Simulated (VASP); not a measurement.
# Cu₂O: density of states

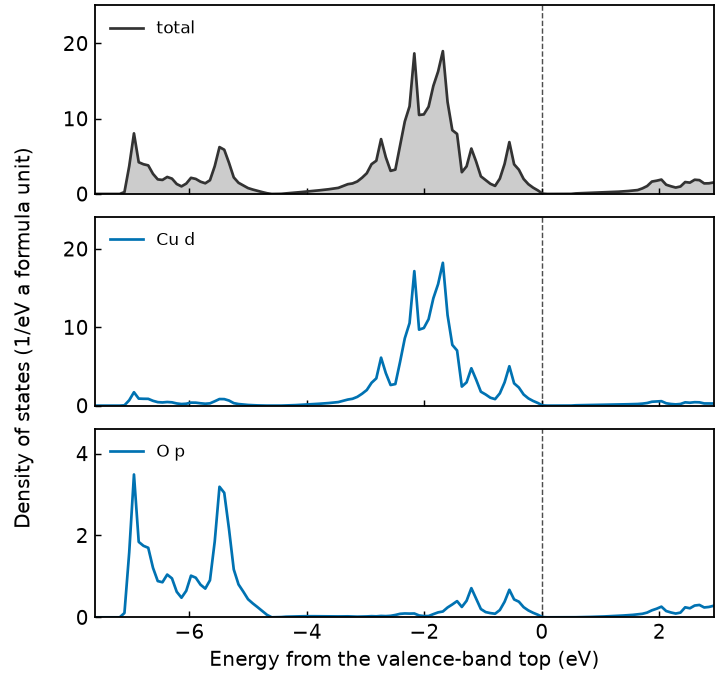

Cu₂O in the cubic space group Pn3̄m, a = 4.307 Å. Computed with PBE in VASP (a plane-wave cutoff of 520 eV and 11 × 11 × 11 k-points). The cell was relaxed with PBE. Zero is the top of the valence band.

Between 0 and 0.47 eV the mesh has no states: that is the gap. From about −4.3 eV up to zero the filled states follow one another without a break and hold 20 electrons a formula unit; taken together they are mostly Cu d (about 85 %). Below them, between −7.1 and −4.7 eV, lie states for 6 electrons: mainly O p (about 50 %). The run's other 2 electrons a formula unit lie deeper. In the first eV above the gap the states are mostly Cu d (about 55 %). PBE as a rule gives too small a gap, so the measured one is probably larger. Shares are parts of the total, and like the curves by orbital they count only what lies inside spheres round the atoms.

The run (VASP, SCF and DOS, PBE, Cu2O, 6 atoms, k-mesh 11×11×11, cutoff 520 eV) took 59 s on 2 MPI ranks of AMD EPYC 9R45 (Zen 5), shared host.
